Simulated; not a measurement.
## GeS (Pnma): spin-orbit coupling beyond the local functionals

Wanted: gaps of GeS (Pnma) with and without spin-orbit coupling, with cost.

Calculated with the unnamed code; density functionals with and without spin-orbit coupling, plane waves, PAW.

**What was measured.**

- Gap 1.78 eV: optical gap: neutral exciton X, direct transition at Gamma, polarized along armchair; exciton binding not added; photoluminescence and reflectance contrast; 5 K; bulk crystal (“Anisotropic Optical and Vibrational Properties of GeS”, 2021, pmc:8624986).

- Gap 1.778 eV: optical gap: free neutral exciton (X) energy extrapolated to 0 K, armchair polarized, from PL; temperature-dependent photoluminescence, O'Donnell fit; 0 K; bulk crystal (about 50 nm thick flake encapsulated in h-BN) (“Optical properties of orthorhombic germanium sulfide: Unveiling the Anisotropic Nature of Wannier Exciton”, 2023, arxiv:2305.00174).

## 1. Set-up

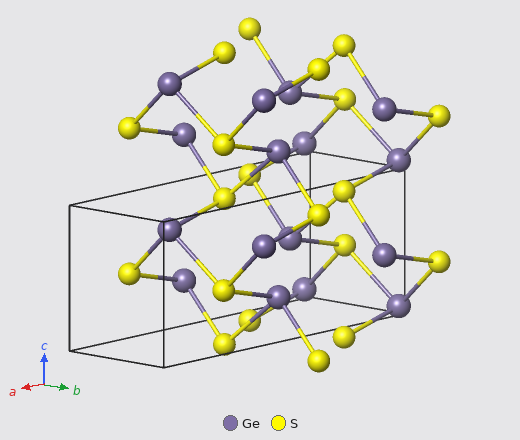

The cell as given, from a free direction (germanium purple, sulfur yellow). 1×2×2 cells are drawn. Some periodic images of atoms are drawn too.

The cell and positions come from the Crystallography Open Database and are kept as given unless a step says otherwise. The default PAW set here is soft_2. Its files were made with PBE.

## 2. HSE06, 2×4×4 mesh

This step: DFT, HSE06, plane waves, PAW.

The input, input.yaml:

```yaml
crystal:
  lattice:
    - [10.481, 0.0, 0.0]
    - [0.0, 3.646, 0.0]
    - [0.0, 0.0, 4.299]
  atoms:
    - { symbol: Ge, position: [0.1221, 0.25, 0.1277] }
    - { symbol: Ge, position: [0.3779, 0.75, 0.6277] }
    - { symbol: Ge, position: [0.6221, 0.25, 0.3723] }
    - { symbol: Ge, position: [0.8779, 0.75, 0.8723] }
    - { symbol: S, position: [0.8495, 0.25, 0.5023] }
    - { symbol: S, position: [0.6505, 0.75, 0.0023] }
    - { symbol: S, position: [0.3495, 0.25, 0.9977] }
    - { symbol: S, position: [0.1505, 0.75, 0.4977] }
kpoints:
  mp_grid: { grid: [2, 4, 4] }
  band_path:
    path:
      - [0.0, 0.0, 0.0]
      - [0.5, 0.0, 0.0]
      - [0.5, 0.5, 0.0]
      - [0.0, 0.5, 0.0]
      - [0.0, 0.0, 0.5]
      - [0.5, 0.0, 0.5]
      - [0.5, 0.5, 0.5]
      - [0.0, 0.5, 0.5]
      - [0.0, 0.0, 0.3]
    npoints: 1
hamiltonian:
  xc: hse06
scf:
  occupations: { method: fixed }
  n_extra_bands: 6
output:
  eigenvalues: true
```

Run with:

```sh
dft run input.yaml --threads 3 --pin off --max-ram 92160MiB --backend cuda --events-out ev --progress --plain --runs-dir out --devices 1 --max-vram 13GiB
```

Numbers of over 12 decimals in the logs are rounded to 6 here.

The program printed:

```text
scf.n_extra_bands = 6 over 40 filled bands (N_el = 80.0): the run solves 46 bands
GPUs: using 1 of 1 available (devices: 1).
Engine: dft, x86_64-unknown-linux-gnu
Pseudopotentials: kind: paw
Pseudopotential: Ge, paw, valence charge 14, recommended cutoff 420 eV (normal), Ge.paw
Pseudopotential: S, paw, valence charge 6, recommended cutoff 420 eV (normal), S.paw
Functional definition: HSE06
  parameter a = 0.25
  parameter omega = 0.11/bohr
  exchange = pbe_x - a*pbe_x_sr(omega) + a*exact_x_sr(omega)
  correlation = pbe_c
davidson cushion auto → on  (no smearing: the cushion is to keep the highest requested band from converging to the state above it; pin scf.eigensolver.cushion to override)
device memory: the entry about to start is reckoned to put 2.3 GiB on a device that reports 33.6 GiB free (of which the cap on the GPU budget leaves the run 13.0 GiB)
GPU FFT provider: cuFFT
GPU libraries: cuBLAS 13.8.2, cuFFT 12.4.0, cuSOLVER 12.3.4
Crystal: 8 atoms, lattice volume = 164.281 Å³
Basis set: ecut = 420 eV, 3225 PW (Γ)
Bands: 46, of which v1, the nominal top of the filled ones, is band 40 counted from 1 (39 counted from 0)
Symmetry: 8 space group operations
Space group: Pnma (ITA 62), of the structure as read, at distance tolerance 5.5e-5 Å
k-points: 18 of 32
Non-local potential: Ge, projectors of the file, l = 0: 2, l = 1: 2, l = 2: 3, l = 3: 1
Non-local potential: S, projectors of the file, l = 0: 2, l = 1: 2, l = 2: 2
PAW form: soft (Blöchl's): semilocal exchange-correlation on the pseudo side does not see the compensation charge
PAW frozen core: Ge, regenerated for the run's functional, and the local potential with it (the file was generated under x = pbe(κ = 0.804, μ = 0.219515), c = pbe(β = 0.066725))
PAW frozen core: S, regenerated for the run's functional, and the local potential with it (the file was generated under x = pbe(κ = 0.804, μ = 0.219515), c = pbe(β = 0.066725))
PAW one-centre angular grid: Ge, 590 points (default); XC on 64 Gauss nodes
PAW one-centre angular grid: S, 110 points (default); XC on 64 Gauss nodes
Initial density: superposition of atomic densities (neutral atoms: chi_scale 0, normalization atom), corrected by the library's trained network
Initial wavefunctions: pseudopotential atomic-orbital guess
GPU buffer pool allocated for 54000 grid points (all kernels)
GPU transforms: local potential and band sums: pruned to the plane-wave sphere, on 72×25×30
Functional: x = pbe(κ = 0.804, μ = 0.219515), c = pbe(β = 0.066725), warm-up for x = pbe(κ = 0.804, μ = 0.219515) + 0.25 (exact − pbe) at short range (hse, ω = 0.207870 Å⁻¹), c = pbe(β = 0.066725); HSE06 as pw.x's `hse` composes it (authors' and Libxc's form: `xc: wpbeh`)
[...]
Frozen-core exchange: fock
SCF iter   1: F=—  HF=-20795.362245 eV  |F-HF|=—  |Δ(HF+E_count)|=         —  Δρ=6.46e-5  dr2=9.22e-6  ethr=8.92e-7  ⟨swp⟩=3.0  Hψ=1892  notcnv=0
preconditioner: auto → none  [insulator: Δε(μ)=1.709 eV  Ē_g=9.959 eV  n_scr=44 (ndim 8)  ℏωp=18.3 eV  f_vac=0.000]
SCF iter   2: F=—  HF=-20795.362247 eV  |F-HF|=—  |Δ(HF+E_count)|=   1.82e-6  Δρ=2.56e-5  dr2=1.64e-6  ethr=9.79e-9  ⟨swp⟩=4.0  Hψ=3079  notcnv=0
SCF iter   3: F=—  HF=-20795.362250 eV  |F-HF|=—  |Δ(HF+E_count)|=   2.88e-6  Δρ=1.85e-5  dr2=5.59e-7  ethr=1.42e-9  ⟨swp⟩=4.1  Hψ=2635  notcnv=0  defer=5
SCF iter   4: F=—  HF=-20795.362250 eV  |F-HF|=—  |Δ(HF+E_count)|=   2.15e-7  Δρ=7.83e-6  dr2=1.29e-7  ethr=5.85e-10  ⟨swp⟩=3.0  Hψ=2252  notcnv=0
SCF iter   5: F=-20795.362250 eV  HF=-20795.362250 eV  |F-HF|=7.58e-8  |Δ(HF+E_count)|=   4.61e-7  Δρ=5.44e-6  dr2=9.40e-8  ethr=8.36e-11  ⟨swp⟩=4.4  Hψ=2641  notcnv=0  defer=7
SCF 3 converged in 5 iterations: F = -20795.362250 eV  dr2 = 9.40e-8
hybrid outer 2: dexx = +4.859e-6 eV, tail = 2.80e-7 eV, Δε = 2.43e-3 eV (about 1.30e-4 eV left of the loop's levels)
device memory: the entry about to start is reckoned to put 0.9 GiB on a device that reports 32.1 GiB free (of which the cap on the GPU budget leaves the run 13.0 GiB)
NSCF: frozen V_eff on 9 k-points
hybrid SCF converged: 2 outer / 11 inner (+4 warm-up), last move |dexx| = 4.86e-6 eV, tail = 2.80e-7 eV
Stability not checked: this state was not tested for a lower state beside it, because the functional holds exact exchange (a hybrid, or Hartree-Fock), whose exchange loop this test does not read (fock_operator; see scf.lower_state_search)
Free energy (F): -20795.362250 eV
Frozen-core exchange: fock
Harris-Foulkes:  -20795.362250 eV  (|F-HF|=7.58e-8)
Internal energy: -20795.362250 eV  (E = F + TS)
E sigma→0 (E₀):  -20795.362250 eV
Fermi energy:    7.214272 eV
--- Per-component energies (eV) ---
  E_band       = -781.498910
  E_kinetic    = 859.883513
  E_local      = -10259.694848  (includes V_loc(G=0)·N_el)
  E_nonlocal   = 1773.888795
  E_hartree    = 4437.885527
  E_xc         = -554.750960
  E_vxc        = -487.456967  (∫ρ·V_xc dr)
  E_exx        = -261.833595  (= α·E_x^exact, valence–valence)
  E_paw        = -10338.830598  (= ΣΔE_a)
  E_vpaw       = -1020.214684  (= ΣTr[D̂ρ^β])
  E_aug_tail   = 0.001342  (compensation charges beyond the density's cutoff)
  E_ewald      = -6450.076537
  E_core_change = -1.834888  (= ΣΔE_core)
  E_smearing   = -0.000000  (= −TS)
  E_closure    = -0.000000  (closes the sum)
  Σ components = -20795.362250   (vs F -20795.362250, Δ=0.00e0)
--- Band table (eV; the first three rows and the last of 18) ---
  k-point 0: bands = [... 36 lower, 5.2859, 6.2137, 6.2632, 7.2143, 8.9238, 10.4417, 10.6979, 11.0562, ... 2 higher]
  k-point 1: bands = [... 36 lower, 5.3817, 6.0454, 6.9600, 7.1456, 9.3681, 9.7850, 10.3431, 10.7250, ... 2 higher]
  k-point 2: bands = [... 36 lower, 6.2061, 6.2061, 7.1283, 7.1283, 9.5731, 9.5731, 10.4801, 10.4801, ... 2 higher]
  k-point 17: bands = [... 36 lower, 5.5624, 5.5624, 5.5624, 5.5624, 10.7478, 10.7478, 10.7478, 10.7478, ... 2 higher]
```

Wall time 43 s (1 × NVIDIA H100 80GB HBM3 (shared by 6 runs) with 3 threads of AMD EPYC 7R13 (Zen 3), shared host); peak memory 1.4 GiB.

Numbers from this step:

```yaml
gap: 1.669 eV
valence_top_at: k = (0.000, 0.000, 0.300)
conduction_bottom_at: Γ
least_direct_gap: 1.709 eV
exact_exchange_fraction: 0.25
```

The gap is indirect, with the least direct gap 0.04 eV higher.

## 3. HSE06+SOC, 2×4×4 mesh

Spin-orbit coupling can split or shift the edges; a non-collinear run measures by how much.

This step: DFT, HSE06 with spin-orbit coupling, plane waves, PAW.

Changes to input.yaml since step 2:

```diff
@@ -32,3 +32,6 @@
   occupations: { method: fixed }
-  n_extra_bands: 6
+  n_extra_bands: 12
+magnetization:
+  noncollinear: true
+  spin_orbit: true
 output:
```

The program printed:

```text
[...]
GPUs: using 1 of 1 available (devices: 1).
[...]
non-collinear run that drives no moment, with spin-orbit: no starting moment large enough to seed its density (crystal.atoms[].spin), no starting occupations that ask for one, no magnetisation constraint and no magnetic field, so the semilocal B_xc is pinned to zero
[...]
GPU FFT provider: cuFFT
GPU libraries: cuBLAS 13.8.2, cuFFT 12.4.0, cuSOLVER 12.3.4
Crystal: 8 atoms, lattice volume = 164.281 Å³
Basis set: ecut = 420 eV, 3225 PW (Γ)
Bands: 92, of which v1, the nominal top of the filled ones, is band 80 counted from 1 (79 counted from 0)
Symmetry: 8 space group operations + 8 with time reversal
[...]
k-points: 18 of 32
Projection manifold: j_resolved (fully-relativistic pseudo-atomic orbitals)
[...]
GPU buffer pool allocated for 54000 grid points (all kernels)
[...]
SCF iter   1: F=—  HF=-20790.706778 eV  |F-HF|=—  |Δ(HF+E_count)|=         —  Δρ=2.87e-2  dr2=1.18e0  dr2_m=0.00e0 (ungated)  ethr=1.00e-1  |M|=0.00e0 ∫|m|=0.00e0 μB  |m|>n=0.0e0 m-floor=0.0e0 τ_xc=0.0e0  β_m=0.30  ⟨swp⟩=3.9  Hψ=6075  notcnv=0
[...]
SCF iter   6: F=-20790.668195 eV  HF=-20790.668226 eV  |F-HF|=3.12e-5  |Δ(HF+E_count)|=   2.93e-4  Δρ=2.10e-4  dr2=6.43e-5  dr2_m=0.00e0 (ungated)  ethr=1.66e-6  |M|=0.00e0 ∫|m|=0.00e0 μB  |m|>n=0.0e0 m-floor=0.0e0 τ_xc=0.0e0  ⟨swp⟩=3.0  Hψ=4210  notcnv=0
SCF 1 stopped early in 6 iterations: F = -20790.668195 eV  dr2 = 6.43e-5
[...]
GPU FFT provider: cuFFT
GPU libraries: cuBLAS 13.8.2, cuFFT 12.4.0, cuSOLVER 12.3.4
Projection manifold: j_resolved (fully-relativistic pseudo-atomic orbitals)
[...]
GPU buffer pool allocated for 54000 grid points (all kernels)
[...]
Frozen-core exchange: fock
SCF iter   1: F=—  HF=-20792.491770 eV  |F-HF|=—  |Δ(HF+E_count)|=         —  Δρ=9.15e-3  dr2=6.01e-2  dr2_m=0.00e0 (ungated)  ethr=8.04e-7  |M|=0.00e0 ∫|m|=0.00e0 μB  |m|>n=0.0e0 m-floor=0.0e0 τ_xc=0.0e0  β_m=0.30  ⟨swp⟩=7.1  Hψ=9285  notcnv=0
[...]
SCF iter   7: F=-20792.474772 eV  HF=-20792.474775 eV  |F-HF|=2.46e-6  |Δ(HF+E_count)|=   2.92e-5  Δρ=4.68e-5  dr2=1.08e-5  dr2_m=0.00e0 (ungated)  ethr=8.13e-8  |M|=0.00e0 ∫|m|=0.00e0 μB  |m|>n=0.0e0 m-floor=0.0e0 τ_xc=0.0e0  ⟨swp⟩=3.0  Hψ=4306  notcnv=0
SCF 2 stopped early in 7 iterations: F = -20792.474772 eV  dr2 = 1.08e-5
[...]
hybrid outer 1: dexx = +3.449e-2 eV, tail = 1.52e-4 eV
GPU FFT provider: cuFFT
GPU libraries: cuBLAS 13.8.2, cuFFT 12.4.0, cuSOLVER 12.3.4
Projection manifold: j_resolved (fully-relativistic pseudo-atomic orbitals)
GPU buffer pool allocated for 54000 grid points (all kernels)
[...]
Frozen-core exchange: fock
SCF iter   1: F=—  HF=-20792.474547 eV  |F-HF|=—  |Δ(HF+E_count)|=         —  Δρ=6.29e-5  dr2=5.73e-6  dr2_m=0.00e0 (ungated)  ethr=9.52e-7  |M|=0.00e0 ∫|m|=0.00e0 μB  |m|>n=0.0e0 m-floor=0.0e0 τ_xc=0.0e0  β_m=0.30  ⟨swp⟩=3.0  Hψ=3735  notcnv=0
[...]
SCF iter   5: F=-20792.474552 eV  HF=-20792.474552 eV  |F-HF|=5.97e-8  |Δ(HF+E_count)|=   2.95e-7  Δρ=5.10e-6  dr2=5.01e-8  dr2_m=0.00e0 (ungated)  ethr=7.25e-11  |M|=0.00e0 ∫|m|=0.00e0 μB  |m|>n=0.0e0 m-floor=0.0e0 τ_xc=0.0e0  ⟨swp⟩=4.8  Hψ=5386  notcnv=0  defer=10
SCF 3 converged in 5 iterations: F = -20792.474552 eV  dr2 = 5.01e-8
[...]
NSCF: frozen V_eff on 9 k-points
[...]
Magnetization: |M| = 0.0000 μB,  M = (+0.0000, +0.0000, +0.0000) μB
Absolute magnetization: 0.0000 μB (∫|m|)
  site 0: m = (+0.0000, +0.0000, +0.0000) μB, |m| = 0.0000 μB  (R = 1.01 Å)
  site 1: m = (+0.0000, +0.0000, +0.0000) μB, |m| = 0.0000 μB  (R = 1.01 Å)
  site 2: m = (+0.0000, +0.0000, +0.0000) μB, |m| = 0.0000 μB  (R = 1.01 Å)
  site 3: m = (+0.0000, +0.0000, +0.0000) μB, |m| = 0.0000 μB  (R = 1.01 Å)
  site 4: m = (+0.0000, +0.0000, +0.0000) μB, |m| = 0.0000 μB  (R = 1.01 Å)
  site 5: m = (+0.0000, +0.0000, +0.0000) μB, |m| = 0.0000 μB  (R = 1.01 Å)
  site 6: m = (+0.0000, +0.0000, +0.0000) μB, |m| = 0.0000 μB  (R = 1.01 Å)
  site 7: m = (+0.0000, +0.0000, +0.0000) μB, |m| = 0.0000 μB  (R = 1.01 Å)
Free energy (F): -20792.474552 eV
Frozen-core exchange: fock
[...]
Internal energy: -20792.474552 eV  (E = F + TS)
E sigma→0 (E₀):  -20792.474552 eV
Fermi energy:    7.215925 eV
[...]
--- Band table (eV; the first three rows and the last of 18) ---
  k-point 0: bands = [... 76 lower, 6.2631, 6.2631, 7.2159, 7.2159, 8.9202, 8.9202, 10.4394, 10.4394, ... 8 higher]
  k-point 1: bands = [... 76 lower, 6.9569, 6.9569, 7.1492, 7.1492, 9.3593, 9.3593, 9.7874, 9.7874, ... 8 higher]
  k-point 2: bands = [... 76 lower, 7.1284, 7.1284, 7.1284, 7.1284, 9.5681, 9.5681, 9.5681, 9.5681, ... 8 higher]
  k-point 17: bands = [... 76 lower, 5.5785, 5.5785, 5.5785, 5.5785, 10.7231, 10.7231, 10.7231, 10.7231, ... 8 higher]
```

Run time: 2.5 min. Hardware: 1 × NVIDIA H100 80GB HBM3 (shared by 6 runs) with 3 threads; peak memory 2.4 GiB.

This step gave:

| Item | Value |
| --- | --- |
| gap | 1.665 eV |
| valence top at | k = (0.000, 0.000, 0.300) |
| conduction bottom at | Γ |
| least direct gap | 1.704 eV |
| exact-exchange fraction | 0.25 |

The gap is that of HSE06.

## 4. Together

Times are wall times on 1 × NVIDIA H100 80GB HBM3 (shared by 6 runs) with 3 threads of AMD EPYC 7R13 (Zen 3), shared host, good to a factor of about two.

| level | gap (eV) | with coupling (eV) | change (eV) | time | with coupling |
| --- | --- | --- | --- | --- | --- |
| HSE06 | 1.67 | 1.66 | −0.005 | 43 s | 2.5 min |

## 5. Summary of results

```json
{"HSE06": "1.67 eV", "HSE06+SOC": "1.66 eV"}
```

Spin-orbit coupling changes the gap by −0.005 eV and the least direct gap by −0.01 eV. Against experiment, by HSE06+SOC: the direct gap of 1.70 eV lies −0.08 eV from the measured 1.78 eV (exciton, 5 K, 2021); the direct gap of 1.70 eV lies −0.07 eV from the measured 1.778 eV (exciton, 0 K, encapsulated, 2023). An exciton line or allowed optical edge lies below the quasiparticle gap by the binding energy; a forbidden edge can push the onset above it. The lattice is static and excitons are left out.

[Paths, hosts, dates, memory and timing lines, banners, echoed tables and standing remarks are left out of the program output.]

[Logs are printed without paths, hosts, clocks, repeated set-up lines and the standing remarks that a program may print on its own settings, such as how far it seeks lower states.]

[Runs of the session that timed out or met a known fault of the program may be left out.]

[Cells called generated may have been cut or substituted from an entry of the Crystallography Open Database or the Materials Project.]

[Hosts, paths, dates, database ids (printed as entryN), source tags and the programs' standing remarks are cut or masked in the printed files.]
